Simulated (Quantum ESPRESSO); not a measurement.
# Monolayer TlF: surface electronic structure, part 9 of 11

Wanted: the bands by layer, the work function or ionisation potential, and valence spectra of monolayer TlF.

Quantum ESPRESSO 7.5; DFT, PBE, plane waves, ultrasoft GBRV pseudopotentials, scalar-relativistic (the session's first sound run).

So far, gap on the k-mesh (eV): step 2 (the crystal that the slab is cut from) 1.94; step 3 (relaxing the atoms) 2.71; step 8 (with spin–orbit coupling: self-consistent run) 2.65; step 11 (before relaxation: self-consistent run) 2.71.

## Step 13: Before relaxation: bands

The bands are solved at chosen points on the fixed potential, and their plane-wave coefficients give each state's share by layer.

Contents of bands.in:

```
&control
  calculation = 'bands'
  prefix = 'pes'
  outdir = './tmp'
  pseudo_dir = './pp'
  verbosity = 'high'
/
&system
  ibrav = 0
  nat = 2
  ntyp = 2
  ecutwfc = 40.0
  ecutrho = 200.0
  occupations = 'smearing'
  nbnd = 18
  smearing = 'fd'
  degauss = 0.00147
/
&electrons
  conv_thr = 2e-09
  mixing_beta = 0.3
  electron_maxstep = 120
  mixing_mode = 'local-TF'
  diago_full_acc = .true.
/
ATOMIC_SPECIES
Tl 204.3800 tl_pbe_v1.2.uspp.F.UPF
F 18.9984 f_pbe_v1.4.uspp.F.UPF
CELL_PARAMETERS angstrom
 3.775825241 -0.000000000 0.000000000
 -0.222641726 3.769255485 0.000000000
 0.000000000 0.000000000 15.000000000
ATOMIC_POSITIONS crystal
Tl 0.500000000 0.500000000 0.500000000
F 0.000000000 0.000000000 0.500000000
K_POINTS crystal
48
 0.50000000 0.00000000 0.00000000 1
 0.45833333 0.00000000 0.00000000 1
 0.41666667 0.00000000 0.00000000 1
 0.37500000 0.00000000 0.00000000 1
 0.33333333 0.00000000 0.00000000 1
 0.29166667 0.00000000 0.00000000 1
 ! [... 40 more points ...]
 0.05555556 0.05555556 0.00000000 1
 0.02777778 0.02777778 0.00000000 1
```

On the command line:

```sh
$ OMP_NUM_THREADS=1 mpirun -n 8 pw.x -nk 8 -in bands.in > bands.out
```

Output:

```text
[banner, memory and clock lines left out]
Program PWSCF v.7.5 starts

          URL

     Atomic positions and unit cell read from directory:
     ./tmp/pes.save/

     Message from routine setup:
     using ibrav=0 with symmetry is DISCOURAGED, use correct ibrav instead

     G-vector sticks info

     bravais-lattice index     =            0
     lattice parameter (alat)  =       7.1353  a.u.
     unit-cell volume          =    1440.6395 (a.u.)^3
     number of atoms/cell      =            2
     number of atomic types    =            2
     number of electrons       =        20.00
     number of Kohn-Sham states=           18
     kinetic-energy cutoff     =      40.0000  Ry
     charge density cutoff     =     200.0000  Ry
     Exchange-correlation=  SLA  PW   PBX  PBC
                           (   1   4   3   4   0   0   0)

     celldm(1)=   7.135276  celldm(2)=   0.000000  celldm(3)=   0.000000
     celldm(4)=   0.000000  celldm(5)=   0.000000  celldm(6)=   0.000000

     crystal axes: (cart. coord. in units of alat)
               a(1) = (   1.000000  -0.000000   0.000000 )
               a(2) = (  -0.058965   0.998260   0.000000 )
               a(3) = (   0.000000   0.000000   3.972641 )

     reciprocal axes: (cart. coord. in units 2 pi/alat)
               b(1) = (  1.000000  0.059068 -0.000000 )
               b(2) = (  0.000000  1.001743 -0.000000 )
               b(3) = ( -0.000000 -0.000000  0.251722 )

     PseudoPot. # 1 for Tl read from file:
     ./pp/tl_pbe_v1.2.uspp.F.UPF
     Pseudo is Ultrasoft + core correction, Zval = 13.0
     Generated by new atomic code, or converted to UPF format
     Using radial grid of  899 points,  6 beta functions with:
                l(1) =   0
                l(2) =   0
                l(3) =   1
                l(4) =   1
                l(5) =   2
                l(6) =   2
     Q(r) pseudized with  6 coefficients,  rinner =    1.100   1.100   1.100
                                                       1.100   1.100

     PseudoPot. # 2 for F  read from file:
     ./pp/f_pbe_v1.4.uspp.F.UPF
     Pseudo is Ultrasoft, Zval =  7.0
     Generated by new atomic code, or converted to UPF format
     Using radial grid of  799 points,  4 beta functions with:
                l(1) =   0
                l(2) =   0
                l(3) =   1
                l(4) =   1
     Q(r) pseudized with  8 coefficients,  rinner =    0.950   0.950   0.950

     atomic species   valence    mass     pseudopotential
     Tl               13.00   204.38000     Tl( 1.00)
     F                 7.00    18.99840     F ( 1.00)

      4 Sym. Ops., with inversion, found

                                    s                        frac. trans.

      isym =  1     identity

 cryst.   s( 1) = (     1          0          0      )
                  (     0          1          0      )
                  (     0          0          1      )

 cart.    s( 1) = (  1.0000000  0.0000000  0.0000000 )
                  (  0.0000000  1.0000000  0.0000000 )
                  (  0.0000000  0.0000000  1.0000000 )

      isym =  2     180 deg rotation - cart. axis [0,0,1]

 cryst.   s( 2) = (    -1          0          0      )
                  (     0         -1          0      )
                  (     0          0          1      )

 cart.    s( 2) = ( -1.0000000 -0.0000000  0.0000000 )
                  (  0.0000000 -1.0000000  0.0000000 )
                  (  0.0000000  0.0000000  1.0000000 )

      isym =  3     inversion

 cryst.   s( 3) = (    -1          0          0      )
                  (     0         -1          0      )
                  (     0          0         -1      )

 cart.    s( 3) = ( -1.0000000 -0.0000000  0.0000000 )
                  (  0.0000000 -1.0000000  0.0000000 )
                  (  0.0000000  0.0000000 -1.0000000 )

      isym =  4     inv. 180 deg rotation - cart. axis [0,0,1]

 cryst.   s( 4) = (     1          0          0      )
                  (     0          1          0      )
                  (     0          0         -1      )

 cart.    s( 4) = (  1.0000000  0.0000000  0.0000000 )
                  (  0.0000000  1.0000000  0.0000000 )
                  (  0.0000000  0.0000000 -1.0000000 )

   Cartesian axes

     site n.     atom                  positions (alat units)
         1        Tl     tau(   1) = (   0.4705175   0.4991300   1.9863207  )
         2        F      tau(   2) = (   0.0000000   0.0000000   1.9863207  )

   Crystallographic axes

     site n.     atom                  positions (cryst. coord.)
         1        Tl     tau(   1) = (  0.5000000  0.5000000  0.5000000  )
         2        F      tau(   2) = (  0.0000000  0.0000000  0.5000000  )

     number of k points=    48  Fermi-Dirac smearing, width (Ry)=  0.0015
                       cart. coord. in units 2pi/alat
        k(    1) = (   0.5000000   0.0295339   0.0000000), wk =   0.0416667
        k(    2) = (   0.4583333   0.0270728   0.0000000), wk =   0.0416667
        k(    3) = (   0.4166667   0.0246116   0.0000000), wk =   0.0416667
        k(    4) = (   0.3750000   0.0221504   0.0000000), wk =   0.0416667
        k(    5) = (   0.3333333   0.0196893   0.0000000), wk =   0.0416667
        k(    6) = (   0.2916667   0.0172281   0.0000000), wk =   0.0416667
        k(    7) = (   0.2500000   0.0147670   0.0000000), wk =   0.0416667
        k(    8) = (   0.2083333   0.0123058   0.0000000), wk =   0.0416667
        k(    9) = (   0.1666667   0.0098446   0.0000000), wk =   0.0416667
        k(   10) = (   0.1250000   0.0073835   0.0000000), wk =   0.0416667
        k(   11) = (   0.0833333   0.0049223   0.0000000), wk =   0.0416667
        k(   12) = (   0.0416667   0.0024612   0.0000000), wk =   0.0416667
        k(   13) = (   0.0000000   0.0000000   0.0000000), wk =   0.0416667
        k(   14) = (   0.0277778  -0.0261854   0.0000000), wk =   0.0416667
        k(   15) = (   0.0555556  -0.0523708   0.0000000), wk =   0.0416667
        k(   16) = (   0.0833333  -0.0785563   0.0000000), wk =   0.0416667
[...]
cryst. coord.
[...]
k(   41) = (   0.2222222   0.2222222   0.0000000), wk =   0.0416667
        k(   42) = (   0.1944444   0.1944444   0.0000000), wk =   0.0416667
        k(   43) = (   0.1666667   0.1666667   0.0000000), wk =   0.0416667
        k(   44) = (   0.1388889   0.1388889   0.0000000), wk =   0.0416667
        k(   45) = (   0.1111111   0.1111111   0.0000000), wk =   0.0416667
        k(   46) = (   0.0833333   0.0833333   0.0000000), wk =   0.0416667
        k(   47) = (   0.0555556   0.0555556   0.0000000), wk =   0.0416667
        k(   48) = (   0.0277778   0.0277778   0.0000000), wk =   0.0416667

     Dense  grid:    68735 G-vectors     FFT dimensions: (  36,  36, 128)

     Smooth grid:    49269 G-vectors     FFT dimensions: (  30,  30, 120)

     Dynamical RAM for                 wfc:       1.69 MB

     Dynamical RAM for     wfc (w. buffer):       1.69 MB

     Dynamical RAM for           str. fact:       2.10 MB

     Dynamical RAM for           local pot:       0.00 MB

     Dynamical RAM for          nlocal pot:       2.44 MB

     Dynamical RAM for                qrad:       2.27 MB

     Dynamical RAM for          rho,v,vnew:       6.94 MB

     Dynamical RAM for           G-vectors:       4.31 MB

     Dynamical RAM for          h,s,v(r/c):       0.06 MB

     Dynamical RAM for          <psi|beta>:       0.01 MB

     Dynamical RAM for                 psi:       3.38 MB

     Dynamical RAM for                hpsi:       3.38 MB

     Dynamical RAM for                spsi:       3.38 MB

     Dynamical RAM for      wfcinit/wfcrot:       3.39 MB

     Dynamical RAM for           addusdens:      25.43 MB

     Check: negative core charge=   -0.000005

     The potential is recalculated from file :
     ./tmp/pes.save/charge-density

     negative rho (up, down):  5.295E-02 0.000E+00
     Starting wfcs are   13 randomized atomic wfcs +    5 random wfcs

     Band Structure Calculation
     Davidson diagonalization with overlap

     Computing kpt #:     1  of     6 on this pool

     Computing kpt #:     2  of     6 on this pool

     Computing kpt #:     3  of     6 on this pool

     Computing kpt #:     4  of     6 on this pool

     Computing kpt #:     5  of     6 on this pool

     Computing kpt #:     6  of     6 on this pool

     ethr =  1.00E-11,  avg # of iterations = 58.8

     End of band structure calculation

          k = 0.5000 0.0295 0.0000 (  6170 PWs)   bands (ev):

   -23.4332 -12.4845 -12.4061 -12.2977 -12.2833 -12.1964  -7.7154  -4.7993
    -4.6978  -2.7336   0.3728   0.7858   4.1019   4.1158   4.2444   5.1213
     5.3173   5.4988

          k = 0.4583 0.0271 0.0000 (  6158 PWs)   bands (ev):

   -23.4341 -12.4829 -12.4045 -12.2977 -12.2801 -12.1995  -7.7071  -4.8047
    -4.7071  -2.7986   0.4652   0.7648   3.7574   4.0757   4.6287   5.0145
     5.1120   5.6564

          k = 0.4167 0.0246 0.0000 (  6159 PWs)   bands (ev):

   -23.4369 -12.4784 -12.4000 -12.2979 -12.2710 -12.2088  -7.6818  -4.8205
    -4.7344  -2.9739   0.7059   0.7220   3.3785   3.9833   4.6111   5.1468
     5.1527   5.7092

          k = 0.3750 0.0222 0.0000 (  6156 PWs)   bands (ev):

   -23.4414 -12.4713 -12.3928 -12.2981 -12.2566 -12.2232  -7.6393  -4.8456
    -4.7776  -3.2200   0.6190   1.0996   3.0376   3.8236   4.2821   5.2823
     5.6496   5.7885

          k = 0.3333 0.0197 0.0000 (  6145 PWs)   bands (ev):

   -23.4472 -12.4621 -12.3835 -12.2983 -12.2471 -12.2325  -7.5792  -4.8782
    -4.8337  -3.5024   0.5161   1.5526   2.7429   3.6283   3.9865   5.4881
     5.8127   6.2559

          k = 0.2917 0.0172 0.0000 (  6147 PWs)   bands (ev):

   -23.4539 -12.4518 -12.3729 -12.2984 -12.2675 -12.2118  -7.5014  -4.9161
    -4.8989  -3.7986   0.4081   2.0022   2.5406   3.4279   3.7384   5.6861
     5.8902   6.7807

          k = 0.2500 0.0148 0.0000 (  6146 PWs)   bands (ev):

   -23.4611 -12.4411 -12.3616 -12.2983 -12.2918 -12.1870  -7.4065  -4.9693
    -4.9566  -4.0943   0.3035   2.0984   2.7286   3.2402   3.5737   5.7909
     5.9677   6.5897

          k = 0.2083 0.0123 0.0000 (  6153 PWs)   bands (ev):

   -23.4683 -12.4308 -12.3508 -12.3163 -12.2977 -12.1615  -7.2963  -5.0410
    -4.9970  -4.3792   0.2081   1.9443   2.9985   3.0741   3.6836   5.7908
     6.0414   6.4006

          k = 0.1667 0.0098 0.0000 (  6150 PWs)   bands (ev):

[...]
6.0980   6.2591

          k = 0.1250 0.0074 0.0000 (  6160 PWs)   bands (ev):

[...]
6.0745   6.2301

          k = 0.0833 0.0049 0.0000 (  6158 PWs)   bands (ev):

[...]
6.0023   6.2927

          k = 0.0417 0.0025 0.0000 (  6152 PWs)   bands (ev):

[...]
5.9544   6.4023

          k = 0.0000 0.0000 0.0000 (  6151 PWs)   bands (ev):

[...]
5.9428   6.4885

          k = 0.0278-0.0262 0.0000 (  6157 PWs)   bands (ev):

[...]
5.9926   6.3697

          k = 0.0556-0.0524 0.0000 (  6159 PWs)   bands (ev):

[...]
6.0565   6.0883

          k = 0.0833-0.0786 0.0000 (  6145 PWs)   bands (ev):

[...]
k = 0.1111-0.1047 0.0000 (  6149 PWs)   bands (ev):

[...]
k = 0.1389-0.1309 0.0000 (  6139 PWs)   bands (ev):

[...]
k = 0.1667-0.1571 0.0000 (  6137 PWs)   bands (ev):

[...]
k = 0.1944-0.1833 0.0000 (  6137 PWs)   bands (ev):

[...]
k = 0.2222-0.2095 0.0000 (  6131 PWs)   bands (ev):

[...]
k = 0.2500-0.2357 0.0000 (  6154 PWs)   bands (ev):

[...]
k = 0.2778-0.2619 0.0000 (  6146 PWs)   bands (ev):

[...]
k = 0.3056-0.2880 0.0000 (  6148 PWs)   bands (ev):

[...]
k = 0.3333-0.3142 0.0000 (  6146 PWs)   bands (ev):

[...]
k = 0.3611-0.3404 0.0000 (  6156 PWs)   bands (ev):

[...]
k = 0.3889-0.3666 0.0000 (  6166 PWs)   bands (ev):

[...]
k = 0.4167-0.3928 0.0000 (  6166 PWs)   bands (ev):

[...]
k = 0.4444-0.4190 0.0000 (  6166 PWs)   bands (ev):

[...]
k = 0.4722-0.4452 0.0000 (  6168 PWs)   bands (ev):

[...]
k = 0.5000-0.4713 0.0000 (  6172 PWs)   bands (ev):

[...]
k = 0.4722 0.5009 0.0000 (  6162 PWs)   bands (ev):

[...]
k = 0.4444 0.4715 0.0000 (  6156 PWs)   bands (ev):

[...]
k = 0.4167 0.4420 0.0000 (  6158 PWs)   bands (ev):

[...]
k = 0.2222 0.2357 0.0000 (  6150 PWs)   bands (ev):

[...]
6.1668   7.1213

          k = 0.1944 0.2063 0.0000 (  6160 PWs)   bands (ev):

[...]
6.0577   6.8695

          k = 0.1667 0.1768 0.0000 (  6134 PWs)   bands (ev):

[...]
5.9455   6.6520

          k = 0.1389 0.1473 0.0000 (  6144 PWs)   bands (ev):

[...]
5.8395   6.4718

          k = 0.1111 0.1179 0.0000 (  6160 PWs)   bands (ev):

   -23.4742 -12.4095 -12.3525 -12.3349 -12.3022 -12.1457  -7.1818  -5.1912
    -5.0347  -4.5591   0.1158   1.7778   2.9210   2.9754   4.8084   5.1658
     5.7467   6.3346

          k = 0.0833 0.0884 0.0000 (  6174 PWs)   bands (ev):

   -23.4802 -12.4077 -12.3665 -12.3312 -12.2968 -12.1230  -7.0698  -5.1666
    -5.0664  -4.8609   0.0529   1.6608   2.8157   2.8741   5.1835   5.5492
     5.6713   6.2576

          k = 0.0556 0.0589 0.0000 (  6165 PWs)   bands (ev):

   -23.4848 -12.4065 -12.3763 -12.3284 -12.2926 -12.1039  -6.9506  -5.1495
    -5.1238  -5.0910   0.0087   1.5765   2.7406   2.7980   5.5418   5.6160
     5.7980   6.2904

          k = 0.0278 0.0295 0.0000 (  6157 PWs)   bands (ev):

   -23.4877 -12.4058 -12.3824 -12.3266 -12.2899 -12.0911  -6.8512  -5.3127
    -5.1395  -5.1064  -0.0176   1.5258   2.6956   2.7512   5.5824   5.8269
     5.8713   6.4214

     XML data file, pseudopotentials, collected wavefunctions

                                        0.00s GPU  (     434 calls)
```

Elapsed: 23 s, on 8 MPI ranks of Arm Neoverse N1, shared host.

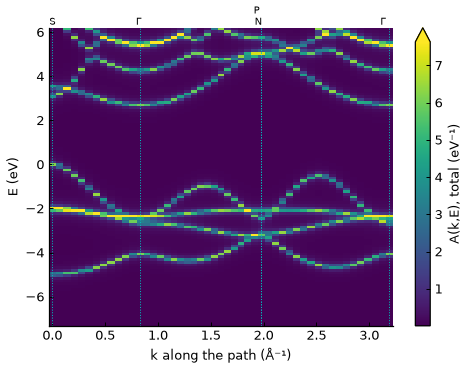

A(k,E), total over k along the path and E. Zero: valence-band maximum.

Peaks of A(k,E) at the labelled points: for each region the eleven nearest the zero at most, each over 6 % of that point's highest, and the highest may be left out; weight and spread sum the levels within three half widths or 0.3 eV, so near peaks share levels. Peaks of the spectral function, the first 40 of 70 rows:

```
point  weight on  E (eV)  A (1/eV)  weight near the peak  rms spread of levels (eV)
    S      total   -4.98     6.371                     1                          0
    S      total   -2.06     7.657                     2                      0.051
    S      total   -1.96     7.562                     2                      0.051
    S      total       0     6.367                     1                          0
    S      total     3.1     6.281                     1                          0
    S      total    3.52     6.456                     1                          0
    S        top   -4.98     1.329                 0.209                          0
    S        top   -2.06     1.567                 0.297                      0.042
    S        top       0     0.928                 0.146                          0
    S        top     3.1     1.851                 0.292                          0
    S        top    3.52     3.035                 0.473                          0
    S     middle   -4.98     3.713                 0.583                          0
    S     middle   -2.06     4.524                 1.406                      0.049
    S     middle   -1.96     6.196                 1.406                      0.049
    S     middle       0      4.51                 0.709                          0
    S     middle     3.1     2.569                 0.414                          0
    Γ      total   -4.08     6.321                     1                          0
    Γ      total   -2.64     6.697                     3                      0.123
    Γ      total   -2.38        12                     3                      0.123
    Γ      total     2.7     6.164                     1                          0
    Γ      total    4.24     6.346                     1                          0
    Γ      total    5.44     9.796                     2                      0.027
    Γ        top   -4.08      1.57                 0.249                          0
    Γ        top   -2.64     0.558                 0.414                      0.104
    Γ        top   -2.38     2.088                 0.414                      0.104
    Γ        top     2.7     2.741                 0.445                          0
    Γ        top    4.24     1.023                 0.161                          0
    Γ        top    5.46     2.071                 0.406                      0.027
    Γ     middle   -4.08     3.181                 0.503                          0
    Γ     middle   -2.64      5.58                 2.171                      0.125
    Γ     middle    -2.4     8.089                 2.171                      0.125
    Γ     middle     2.7     0.501                 0.081                          0
    N      total   -3.26     7.427                     2                      0.056
    N      total   -3.16     7.309                     2                      0.056
    N      total   -2.42     6.439                     1                          0
    N      total   -2.06     6.495                     1                          0
    N      total       5     7.885                     2                      0.044
    N      total    5.06     7.922                     2                      0.044
    N      total    5.74     6.426                     1                          0
    N        top   -3.26     0.755                 0.205                      0.056
```

Levels are drawn here with a half width of 0.05 eV, so heights of A(k,E) don't compare between steps with other widths.

[end of part 9 of 11]

[Logs are printed without paths, hosts, clocks, repeated set-up lines and the standing remarks that a program may print on its own settings, such as how far it seeks lower states.]

[Hosts, paths, dates, database ids (printed as entryN), source tags and the programs' standing remarks are cut or masked in the printed files.]

[Maps of the electrostatic potential energy from the unnamed code leave out the sawtooth potential of an applied field or a dipole correction, so their vacuum need not be flat; work functions include it.]
